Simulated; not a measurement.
# YAlGe: structure and electronic properties, part 3 of 3

Aim: for YAlGe, find the equilibrium cell, compute bands, density of states and charges and compare with the cell as listed.

DFT PBEsol, scalar-relativistic, plane waves, PAW.

## (4) Electronic structure at the relaxed geometry

The input, input.yaml:

```yaml
crystal:
  lattice:
    - [2.011758704, -5.1603868363, 0.0]
    - [2.011758704, 5.1603868363, 0.0]
    - [0.0, 0.0, 5.725795056]
  atoms:
    - { symbol: "Y", position: [0.6908609158, 0.3091390842, 0.75] }
    - { symbol: "Y", position: [0.3091390842, 0.6908609158, 0.25] }
    - { symbol: Al, position: [0.0, 0.0, 0.5] }
    - { symbol: Al, position: [0.0, 0.0, 0.0] }
    - { symbol: Ge, position: [0.3949661421, 0.6050338579, 0.75] }
    - { symbol: Ge, position: [0.6050338579, 0.3949661421, 0.25] }
basis:
  ecutwfc: 420
kpoints:
  mp_grid: { grid: [10, 10, 6] }
  band_path:
    path:
      - [[0.0, 0.0, 0.0], [-0.5, 0.5, 0.0], [-0.28799507, 0.71200493, 0.0]]
      - [[0.28799507, 0.28799507, 0.0], [0.0, 0.0, 0.0], [0.0, 0.0, 0.5], [0.28799507, 0.28799507, 0.5]]
      - [[-0.28799507, 0.71200493, 0.5], [-0.5, 0.5, 0.5], [-0.5, 0.5, 0.0]]
      - [[0.0, 0.0, 0.0], [0.0, 0.5, 0.0], [0.0, 0.5, 0.5], [0.0, 0.0, 0.5], [-0.5, 0.5, 0.5]]
    npoints: 14
hamiltonian:
  xc: pbesol
scf:
  occupations: { method: gaussian, width: 0.1 }
  n_extra_bands: 15
output:
  forces: true
  stress: true
  eigenvalues: true
  populations: true
  dos: { projected: true, de: 0.02, nscf_kmesh: { grid: [15, 15, 9] } }
  bader: true
  write_density: true
  write_potential: true
  elf: true
  volumetric_format: npy
```

Launch:

```console
dft run input.yaml --threads 1 --pin off --max-ram 2560MiB --backend cpu --events-out ev --progress --plain --runs-dir out
```

Standard output:

```text
Warning: RAYON_NUM_THREADS=1 ignored (pool sized by the plan → 1); use --threads N
scf.n_extra_bands = 15 over 28 filled bands (N_el = 56.0): the run solves 43 bands
Engine: dft, aarch64-unknown-linux-gnu
Pseudopotentials: kind: paw
Pseudopotential: Y, paw, valence charge 11, recommended cutoff 420 eV (normal), Y.paw
Pseudopotential: Al, paw, valence charge 3, recommended cutoff 420 eV (normal), Al.paw
Pseudopotential: Ge, paw, valence charge 14, recommended cutoff 420 eV (normal), Ge.paw
Functional definition: PBEsol
  exchange = pbesol_x
  correlation = pbesol_c
Crystal: 6 atoms, lattice volume = 118.884 Å³
Basis set: ecut = 420 eV, 2333 PW (Γ), exchange–correlation on 80×80×80 points (8 copies of the dense FFT grid, shifted against one another)
Bands: 43, of which v1, the nominal top of the filled ones, is band 28 counted from 1 (27 counted from 0)
Symmetry: 8 space group operations
Space group: Cmcm (ITA 63), of the structure as read, at distance tolerance 4.9e-5 Å
k-points: 124 of 600
Non-local potential: Y, projectors of the file, l = 0: 3, l = 1: 2, l = 2: 2, l = 3: 1
Non-local potential: Al, projectors of the file, l = 0: 2, l = 1: 2, l = 2: 1
Non-local potential: Ge, projectors of the file, l = 0: 2, l = 1: 2, l = 2: 3, l = 3: 1
PAW form: soft (Blöchl's): semilocal exchange-correlation on the pseudo side does not see the compensation charge
PAW frozen core: Y, regenerated for the run's functional, and the local potential with it (the file was generated under x = pbe(κ = 0.804, μ = 0.2195149727645171), c = pbe(β = 0.06672455060314922))
PAW frozen core: Al, regenerated for the run's functional, and the local potential with it (the file was generated under x = pbe(κ = 0.804, μ = 0.2195149727645171), c = pbe(β = 0.06672455060314922))
PAW frozen core: Ge, regenerated for the run's functional, and the local potential with it (the file was generated under x = pbe(κ = 0.804, μ = 0.2195149727645171), c = pbe(β = 0.06672455060314922))
PAW one-centre angular grid: Y, 590 points (default); XC on 64 Gauss nodes
PAW one-centre angular grid: Al, 110 points (default); XC on 64 Gauss nodes
PAW one-centre angular grid: Ge, 590 points (default); XC on 64 Gauss nodes
Initial density: superposition of atomic densities (neutral atoms: chi_scale 0, normalization atom), corrected by the library's trained network
Initial wavefunctions: pseudopotential atomic-orbital guess
Functional: x = pbesol(κ = 0.804, μ = 0.12345679012345678), c = pbesol(β = 0.046)
SCF iter   1: F=—  HF=-17150.602300 eV  |F-HF|=—  |Δ(HF+E_count)|=         —  Δρ=2.67e-3  dr2=7.80e-3  ethr=1.77e-3  ⟨swp⟩=5.8  Hψ=22300  notcnv=0  defer=166
preconditioner: auto → Kerker (q_TF=auto, 2.407 Å⁻¹)  [metal: Δε(μ)=0.030 eV  Ē_g=19.948 eV  σ=0.100 eV  W_gap=0.17  n_scr=26 (ndim 8)  ℏωp=24.6 eV  f_vac=0.000  D(μ)=1.74/eV (n_scr^D=4)]
SCF iter   2: F=—  HF=-17150.599314 eV  |F-HF|=—  |Δ(HF+E_count)|=   2.99e-3  Δρ=1.65e-3  dr2=3.14e-3  ethr=1.39e-5  ⟨swp⟩=1.8  Hψ=6810  notcnv=0  defer=202
SCF iter   3: F=—  HF=-17150.598923 eV  |F-HF|=—  |Δ(HF+E_count)|=   3.91e-4  Δρ=5.55e-4  dr2=1.97e-4  ethr=5.60e-6  ⟨swp⟩=2.0  Hψ=7532  notcnv=0  defer=202
SCF iter   4: F=—  HF=-17150.598708 eV  |F-HF|=—  |Δ(HF+E_count)|=   2.15e-4  Δρ=1.86e-4  dr2=4.74e-5  ethr=3.52e-7  ⟨swp⟩=2.0  Hψ=7331  notcnv=0  defer=202
SCF iter   5: F=—  HF=-17150.598707 eV  |F-HF|=—  |Δ(HF+E_count)|=   1.39e-6  Δρ=7.52e-5  dr2=6.32e-6  ethr=8.47e-8  ⟨swp⟩=2.0  Hψ=4844  notcnv=0  defer=202
SCF iter   6: F=—  HF=-17150.598705 eV  |F-HF|=—  |Δ(HF+E_count)|=   1.96e-6  Δρ=9.73e-6  dr2=1.03e-7  ethr=1.13e-8  ⟨swp⟩=2.0  Hψ=7543  notcnv=0  defer=202
SCF iter   7: F=-17150.598705 eV  HF=-17150.598705 eV  |F-HF|=8.08e-9  |Δ(HF+E_count)|=   9.38e-9  Δρ=2.62e-6  dr2=7.33e-9  ethr=1.79e-10  ⟨swp⟩=11.9  Hψ=30596  notcnv=0
SCF 1 converged in 7 iterations: F = -17150.598705 eV  dr2 = 7.33e-9
NSCF: frozen V_eff on 158 k-points
NSCF: frozen V_eff on 320 k-points
SCF converged after 7 iterations
Free energy (F): -17150.598705 eV
Harris-Foulkes:  -17150.598705 eV  (|F-HF|=8.08e-9)
Internal energy: -17150.590048 eV  (E = F + TS)
E sigma→0 (E₀):  -17150.594377 eV
Entropy (-TS):   -0.008656 eV (-1.443 meV/atom)
Fermi energy:    10.917670 eV
--- Per-component energies (eV) ---
  E_band       = -387.719925
  E_kinetic    = 886.167226
  E_local      = -6095.185155  (includes V_loc(G=0)·N_el)
  E_nonlocal   = 963.214074
  E_hartree    = 2595.891367
  E_xc         = -577.094843
  E_vxc        = -590.708788  (∫ρ·V_xc dr)
  E_paw        = -10414.439860  (= ΣΔE_a)
  E_vpaw       = -742.995270  (= ΣTr[D̂ρ^β])
  E_aug_tail   = 0.000572  (compensation charges beyond the density's cutoff)
  E_ewald      = -4511.315126
  E_core_change = 2.171696  (= ΣΔE_core)
  E_smearing   = -0.008656  (= −TS)
  E_closure    = -0.000000  (closes the sum)
  Σ components = -17150.598705   (vs F -17150.598705, Δ=0.00e0)
--- Forces (eV/Å), atoms counted from 1 ---
  atom   1  Y      0.00000000     0.00152265     0.00000000
  atom   2  Y      0.00000000    -0.00152265     0.00000000
  atom   3  Al    -0.00000000     0.00000000    -0.00000000
  atom   4  Al    -0.00000000     0.00000000     0.00000000
  atom   5  Ge     0.00000000    -0.00018604     0.00000000
  atom   6  Ge     0.00000000     0.00018604     0.00000000
  max |Σ_I F_I| component: 1.63e-19 eV/Å
--- Stress (GPa, compression-positive) ---
       -0.009329       0.000000       0.000000
        0.000000      -0.005772       0.000000
        0.000000       0.000000       0.004634
  P = ⅓ Tr σ = -0.0035 GPa (-0.035 kbar)
--- Band table (eV; the first three rows and the last of 124) ---
  k-point 0: bands = ["-31.2822", "-31.2504", "-13.1709", "-13.1579", "-13.1575", "-13.1558", "-13.1507", "-13.1472", "-13.1226", "-13.1191", "-13.1113", "-13.1039", "-11.5051", "-11.4162", "-11.4127", "-11.3085", "-11.2309", "-11.2064", "-0.0792", "2.1334", "5.8627", "7.3318", "8.2042", "8.5435", "9.0505", "9.1913", "9.2296", "10.1525", "11.7092", "12.0936", "13.2067", "13.2086", "13.7860", "13.9462", "14.6961", "15.0813", "15.0917", "15.2975", "15.9598", "16.0523", "16.8760", "17.2308", "17.2660"]
  k-point 1: bands = ["-31.2800", "-31.2525", "-13.1713", "-13.1598", "-13.1581", "-13.1564", "-13.1499", "-13.1470", "-13.1217", "-13.1183", "-13.1130", "-13.1035", "-11.5001", "-11.4250", "-11.4001", "-11.3015", "-11.2412", "-11.2131", "0.0425", "1.9427", "5.9690", "7.4535", "8.2656", "8.4431", "8.7506", "9.0864", "9.8592", "9.8920", "11.6595", "12.2617", "12.8484", "13.2886", "13.5111", "13.6784", "14.6496", "14.9842", "15.3305", "15.6360", "16.0077", "16.1410", "16.1507", "17.4839", "17.6669"]
  k-point 2: bands = ["-31.2742", "-31.2583", "-13.1712", "-13.1644", "-13.1589", "-13.1577", "-13.1484", "-13.1469", "-13.1203", "-13.1160", "-13.1145", "-13.1048", "-11.4875", "-11.4461", "-11.3643", "-11.2825", "-11.2712", "-11.2315", "0.3875", "1.4671", "6.3137", "7.5201", "7.9699", "8.4613", "8.7856", "9.3066", "9.4548", "10.2436", "11.8035", "11.9844", "12.6453", "12.7395", "13.1898", "14.2322", "14.7192", "15.1416", "15.4746", "15.6513", "15.7740", "15.8564", "16.2829", "16.9274", "17.8360"]
  k-point 123: bands = ["-31.2660", "-31.2660", "-13.1678", "-13.1678", "-13.1528", "-13.1528", "-13.1496", "-13.1496", "-13.1232", "-13.1232", "-13.1091", "-13.1091", "-11.5016", "-11.5016", "-11.2957", "-11.2957", "-11.2636", "-11.2636", "1.3711", "1.3711", "5.2859", "5.2859", "9.1222", "9.1222", "9.4146", "9.4146", "10.5174", "10.5174", "12.1862", "12.1862", "12.2466", "12.2466", "13.0098", "13.0098", "14.0852", "14.0852", "14.3218", "14.3218", "15.8424", "15.8424", "18.5317", "18.5317", "19.2362"]
--- Löwdin populations: 6 sites ---
  site symbol       q [e]
     0      Y     10.6382
     1      Y     10.6382
     2     Al      2.9437
     3     Al      2.9437
     4     Ge     14.3365
     5     Ge     14.3365
  spilling = 0.002916 (of n_electrons = 56.000000)
--- Bader charges: 6 sites ---
  site symbol  charge [e]  shift [e]
     0      Y      1.3966     0.0000
     1      Y      1.3966     0.0000
     2     Al      0.5250     0.0044
     3     Al      0.5250     0.0044
     4     Ge     -1.9216     0.0044
     5     Ge     -1.9216     0.0044
  estimated error of the sums over rays = 8.6e-4 e
```

Wall time 3.1 min (1 thread of Arm Neoverse V1, shared host); peak memory 1.1 GiB.

By site:

```
atom  Löwdin electrons  Bader charge (e)  Bader volume (Å³)
  Y1             10.64             +1.40               16.8
  Y2             10.64             +1.40               16.8
 Al3              2.94             +0.53               15.3
 Al4              2.94             +0.53               15.3
 Ge5             14.34             -1.92               27.4
 Ge6             14.34             -1.92               27.4
```

The Löwdin counts miss 0.16 of the 56 electrons, which the atomic orbitals do not span, so they are no charges.

bands.tsv at the labelled points (eV, zero at the Fermi level; the bands nearest the Fermi level):

```tsv
point	band 25	band 26	band 27	band 28	band 29	band 30	band 31	band 32
Γ	-1.87	-1.73	-1.69	-0.77	0.79	1.18	2.29	2.29
Y	-1.70	-1.12	-0.33	0.53	1.09	1.58	2.17	2.19
C0	-2.61	-2.57	-1.29	-1.04	0.35	0.47	2.34	2.92
Σ0	-2.61	-2.57	-1.29	-1.04	0.35	0.47	2.34	2.92
Γ	-1.87	-1.73	-1.69	-0.77	0.79	1.18	2.29	2.29
Z	-2.11	-2.11	-0.95	-0.95	1.09	1.09	1.59	1.59
A0	-1.52	-1.52	-1.09	-1.09	0.82	0.82	1.99	1.99
E0	-1.52	-1.52	-1.09	-1.09	0.82	0.82	1.99	1.99
T	-1.50	-1.50	-0.40	-0.40	1.27	1.27	1.33	1.33
Y	-1.70	-1.12	-0.33	0.53	1.09	1.58	2.17	2.19
Γ	-1.87	-1.73	-1.69	-0.77	0.79	1.18	2.29	2.29
S	-2.72	-1.96	-1.74	-1.00	-0.17	0.85	2.27	3.57
R	-2.02	-2.02	-1.08	-1.08	1.09	1.09	2.22	2.22
Z	-2.11	-2.11	-0.95	-0.95	1.09	1.09	1.59	1.59
T	-1.50	-1.50	-0.40	-0.40	1.27	1.27	1.33	1.33
```

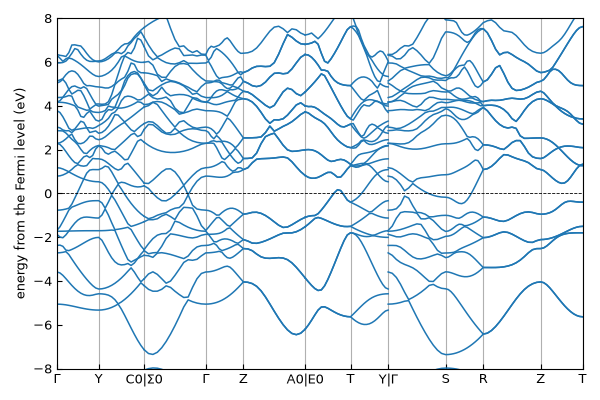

Bands along the path. Deeper bands lie below the window drawn.

States per cell in windows of 1 eV, from dos.tsv and pdos.tsv (zero at the Fermi level):

```csv
from,to,total,Y 5s,Y 4d,Al 3s,Al 3p,Ge 4s,Ge 4p
-8,-7,0.21,0.00,0.03,0.07,0.01,0.03,0.06
-7,-6,0.62,0.01,0.09,0.20,0.08,0.04,0.20
-6,-5,1.70,0.08,0.25,0.37,0.26,0.14,0.55
-5,-4,1.64,0.07,0.27,0.27,0.28,0.15,0.57
-4,-3,2.11,0.11,0.31,0.07,0.54,0.08,0.94
-3,-2,3.02,0.11,0.66,0.14,0.74,0.08,1.22
-2,-1,4.32,0.07,1.57,0.14,0.99,0.04,1.40
-1,0,2.42,0.02,1.06,0.10,0.31,0.05,0.81
0,1,2.13,0.05,1.12,0.15,0.23,0.07,0.41
1,2,3.57,0.11,2.07,0.30,0.40,0.11,0.35
2,3,4.26,0.14,2.36,0.35,0.51,0.24,0.31
3,4,4.53,0.26,2.43,0.31,0.55,0.24,0.37
4,5,5.24,0.30,2.66,0.32,0.71,0.21,0.58
5,6,4.87,0.33,1.85,0.24,0.85,0.20,0.75
```

Below -8 eV lie 40 or so more states.

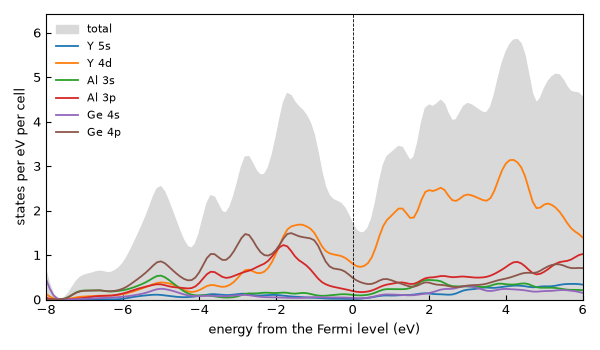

Total and projected density of states, smoothed over about 0.40 eV.

The maps below are laid out on this run's own conventional cell (a, b, c = 4.024, 10.321, 5.726 Å).

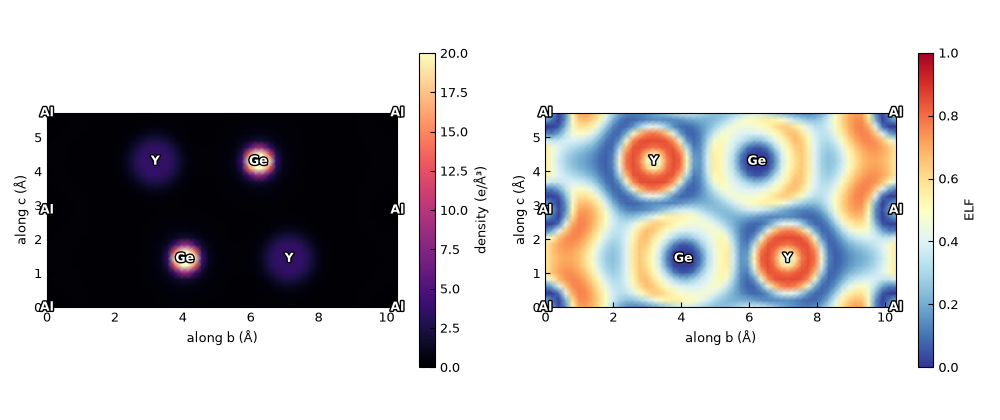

Density (left) and ELF (right) in a lattice plane of the grid's cell (edges 10.32 and 5.73 Å, at 0.000 of the third edge), which holds Y and Al and Ge. Only atoms in the plane are labelled; the density scale stops at 20.02 e/Å³. Both are smooth fields of the valence electrons: close to the nuclei they are not physical.

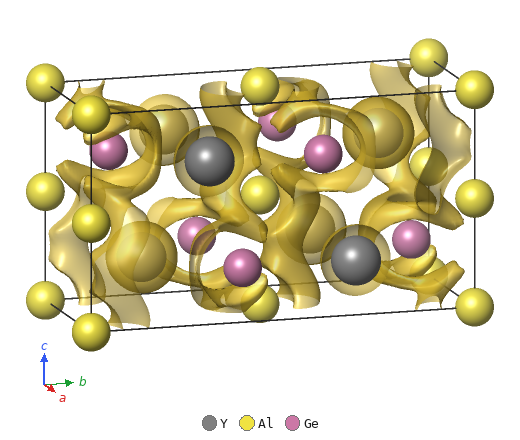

Surface of ELF = 0.61, drawn in one cell.

Maxima of ELF outside the ion cores: 0.77 beside Al, off the lines to its neighbours, 1.2 Å from Al; 0.67 beside Ge, off the lines to its neighbours, 1.3 Å from Ge; 0.67 on the Al–Ge line, 1.1 Å from Al.

## (5) The cell as listed, for comparison

The input, input.yaml:

```yaml
crystal:
  lattice:
    - [2.0252, -5.22, 0.0]
    - [2.0252, 5.22, 0.0]
    - [0.0, 0.0, 5.7646]
  atoms:
    - { symbol: "Y", position: [0.6901, 0.3099, 0.75] }
    - { symbol: "Y", position: [0.3099, 0.6901, 0.25] }
    - { symbol: Al, position: [0.0, 0.0, 0.5] }
    - { symbol: Al, position: [0.0, 0.0, 0.0] }
    - { symbol: Ge, position: [0.3942, 0.6058, 0.75] }
    - { symbol: Ge, position: [0.6058, 0.3942, 0.25] }
basis:
  ecutwfc: 420
kpoints:
  mp_grid: { grid: [10, 10, 6] }
hamiltonian:
  xc: pbesol
scf:
  occupations: { method: gaussian, width: 0.1 }
output:
  forces: true
  stress: true
  eigenvalues: true
  populations: true
```

Launch:

```console
dft run input.yaml --threads 1 --pin off --max-ram 2560MiB --backend cpu --events-out ev --progress --plain --runs-dir out
```

Standard output, cut to the lines that bear on the results:

```text
[...]
SCF converged after 7 iterations
Free energy (F): -17150.578230 eV
[...]
E sigma→0 (E₀):  -17150.573821 eV
Entropy (-TS):   -0.008818 eV (-1.470 meV/atom)
Fermi energy:    10.602438 eV
[...]
--- Forces (eV/Å), atoms counted from 1 ---
  atom   1  Y      0.00000000     0.01686172     0.00000000
  atom   2  Y      0.00000000    -0.01686172     0.00000000
  atom   3  Al     0.00000000     0.00000000     0.00000000
[...]
       -1.978328       0.000000       0.000000
        0.000000      -2.332122       0.000000
        0.000000       0.000000      -1.925857
  P = ⅓ Tr σ = -2.0788 GPa (-20.788 kbar)
--- Band table (eV; the first three rows and the last of 124) ---
[...]
--- Löwdin populations: 6 sites ---
  site symbol       q [e]
     0      Y     10.6144
     1      Y     10.6144
     2     Al      2.9544
     3     Al      2.9544
     4     Ge     14.3495
     5     Ge     14.3495
  spilling = 0.002917 (of n_electrons = 56.000000)
```

Wall time 37 s (1 thread of Arm Neoverse V1, shared host); peak memory 0.62 GiB.

Per atom:

```
atom  Löwdin electrons
  Y1             10.61
  Y2             10.61
 Al3              2.95
 Al4              2.95
 Ge5             14.35
 Ge6             14.35
```

The Löwdin counts miss 0.16 of the 56 electrons, which the atomic orbitals do not span, so they are no charges.

## (6) The listed cell with its atoms relaxed

input.yaml: that of step 5 with these lines changed.

```diff
@@ -24,2 +24,5 @@
   eigenvalues: true
-  populations: true
+relax:
+  adjacent_minimum: "off"
+  f_tol: 0.01
+  max_steps: 40
```

Launch:

```console
dft run input.yaml --threads 1 --pin off --max-ram 2560MiB --backend cpu --events-out ev --progress --plain --runs-dir out
```

Standard output, cut to the lines that bear on the results:

```text
Warning: output.stress: scf.convergence.dr2_threshold = 1e-7 eV (the SCF's general default) is looser than the 6e-10 eV advised for a printed stress (1e-10 eV for each atom of the cell: 6). What an SCF threshold leaves in a stress goes as its square root, and in the free energy as the [...]
Warning: RAYON_NUM_THREADS=1 ignored (pool sized by the plan → 1); use --threads N
[...]
[... 3 set-up lines as earlier in the session ...]
[...]
--- Relaxed structure (3 steps of the walk, 3 accepted, 0 SCFs on fresh bases) ---
  F+E_penalty+E_count = -17150.57833148 eV   max|allowed force component| = 4.773e-4 eV/Å
  atoms:
    - { symbol: Y, position: [0.690044310978863, 0.30995568902113696, 0.7499999999999999] }
    - { symbol: Y, position: [0.30995568902113696, 0.690044310978863, 0.25] }
    - { symbol: Al, position: [6.923385520341663e-21, -6.923385520341663e-21, 0.5] }
    - { symbol: Al, position: [6.923385520341663e-21, -6.923385520341663e-21, -4.3502086558550697e-38] }
    - { symbol: Ge, position: [0.39454321791570895, 0.6054567820842911, 0.7499999999999999] }
    - { symbol: Ge, position: [0.6054567820842911, 0.39454321791570895, 0.25] }
```

Run time: 80 s. Hardware: 1 thread of Arm Neoverse V1, shared host; peak memory 0.65 GiB.

Relaxation path:

| step | E - E(step 1) (eV/cell) | largest force component (eV/Å) |
| --- | --- | --- |
| 1 | 0.0000 | 0.0255 |
| 2 | -0.0001 | 0.0166 |
| 3 | -0.0001 | 0.0005 |

Step 1 is the start.

## (7) Outcome

What follows sums up all 3 parts. Changes of volume or cell count from the first structure of part 1.

| quantity | value |
| --- | --- |
| relaxed cell (conventional) | a = 4.024 Å, b = 10.321 Å, c = 5.726 Å, α = 90.00°, β = 90.00°, γ = 90.00° |
| space group (0.01 Å) | Cmcm (No. 63) |
| volume | 19.81 Å³/atom |
| formation energy (elements from runs with the same settings, not shown) | -0.73 eV/atom |
| gap | none (metal) |
| states at the Fermi level | 1.58 per eV per cell |
| Bader charges | Y +1.40, Al +0.53, Ge -1.92 e |
| listed cell | 3.4 meV/atom above the relaxed cell, -2.1 GPa, gap none (metal) |
| listed cell, atoms relaxed | 3.4 meV/atom above the relaxed cell, -2.1 GPa, gap none (metal) |

In words: The cell shrank by 2.5 % in volume on relaxing. The start is a reported cell, which holds thermal expansion that this zero-temperature run lacks. It comes out metallic. Of the projected weight within 0.25 eV of the Fermi level, the largest part is Y 4d (49 %) and Ge 4p (30 %). Bader charges reach 1.9 e, so charge transfer in this metal is strong. The listed cell costs 3.4 meV/atom and carries a pressure of -2.1 GPa at this level.
